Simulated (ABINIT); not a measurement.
Related calculations, starting from BAs (P6_3mc).

```xyz
4
Lattice="3.3909 0.0000 0.0000 -1.6955 2.9366 0.0000 0.0000 0.0000 5.6095" Properties=species:S:1:pos:R:3 pbc="T T T"
B     0.0000    1.9578    2.1018
B     1.6955    0.9789    4.9065
As    0.0000    1.9578    0.0018
As    1.6955    0.9789    2.8066
```

The cell and positions are those that the Materials Project relaxed with its own functionals (PBE, PBE+U or r2SCAN), kept fixed. This is not the form that BAs usually takes at ambient conditions.

G0W0 on LDA (3×3×2 mesh, Godby-Needs plasmon pole), bands and screening cutoff raised together. Program: ABINIT 10.8.3.

```csv
run,1000 / bands,G0W0 gap (eV)
"685 bands, screening to 375.5 eV",1.46,2.085
"480 bands, screening to 292.8 eV",2.083,2.060
"224 bands, screening to 169 eV",4.464,1.967
"156 bands, screening to 127.6 eV",6.41,1.892
"108 bands, screening to 93.9 eV",9.259,1.777
```

**Question.** Fit the values against 1000 / bands by a straight line and predict the withheld run, 332 bands, screening to 225.3 eV (1000 / bands = 3.012). How good is the prediction?

Least squares: the means are x = 4.735 and y = 1.956 eV; Σ(x − x̄)(y − ȳ) = -1.618 and Σ(x − x̄)² = 41.11, so the slope is -0.03937.

G0W0: 2.143 −0.0394 x eV, with an r.m.s. residual of 0.001 eV. It predicts 2.024 eV; the run gave 2.024 eV, a miss of +0.000 eV, 0 % of the range of the series. The prediction is good.

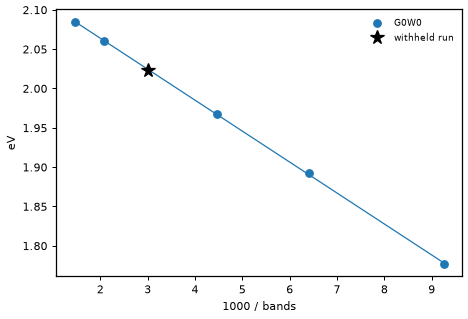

The fit and the withheld run.

The intercept estimates the gap at the basis limit on this mesh.

Limits: not at the basis limit; no spin-orbit coupling; coarse k mesh.

Wall times in the study that this comes from, which may hold more runs than are used here (ABINIT, LDA, BAs, 4 atoms, cutoff 44 Ha), all on 8 MPI ranks of AMD EPYC 9B45 (Zen 5), shared host:

| run | k-mesh | bands | screening cutoff | frequencies | wall time |
| --- | --- | --- | --- | --- | --- |
| SCF | 6×6×4 | – | – | – | 12 s |
| states at fixed density | 3×3×2 | 693 | – | – | 41 s |
| screening | 3×3×2 | 108 | 3.5 Ha | plasmon pole | 7.5 s |
| G0W0 self-energy | 3×3×2 | 108 | 3.5 Ha | plasmon pole | 3.2 s |
| screening | 3×3×2 | 156 | 4.7 Ha | plasmon pole | 11 s |
| G0W0 self-energy | 3×3×2 | 156 | 4.7 Ha | plasmon pole | 4.9 s |
| screening | 3×3×2 | 224 | 6.2 Ha | plasmon pole | 16 s |
| G0W0 self-energy | 3×3×2 | 224 | 6.2 Ha | plasmon pole | 10 s |
| screening | 3×3×2 | 332 | 8.3 Ha | plasmon pole | 23 s |
| G0W0 self-energy | 3×3×2 | 332 | 8.3 Ha | plasmon pole | 25 s |
| screening | 3×3×2 | 480 | 10.8 Ha | plasmon pole | 46 s |
| G0W0 self-energy | 3×3×2 | 480 | 10.8 Ha | plasmon pole | 79 s |
| screening | 3×3×2 | 685 | 13.8 Ha | plasmon pole | 2.5 min |
| G0W0 self-energy | 3×3×2 | 685 | 13.8 Ha | plasmon pole | 4.1 min |

Each time is that of one step. Some steps read the files of earlier runs, which need not all be listed here.

[Paths, hosts, dates, memory and timing lines, banners, echoed tables and standing remarks are left out of the program output.]

[Logs are printed without paths, hosts, clocks, repeated set-up lines and the standing remarks that a program may print on its own settings, such as how far it seeks lower states.]

[Runs of the session that timed out or met a known fault of the program may be left out.]

[Hosts, paths, dates, database ids (printed as entryN), source tags and the programs' standing remarks are cut or masked in the printed files.]

[G0W0 gaps are taken among the corrected bands and points alone; a level outside them can change the order at an edge.]

[Where the unnamed code stands beside ABINIT at settings called matched, ABINIT's density can come from a denser mesh and the files from another edition; pairs whose starting gaps differed by over 0.03 eV were left out, so agreement reads better than it is.]
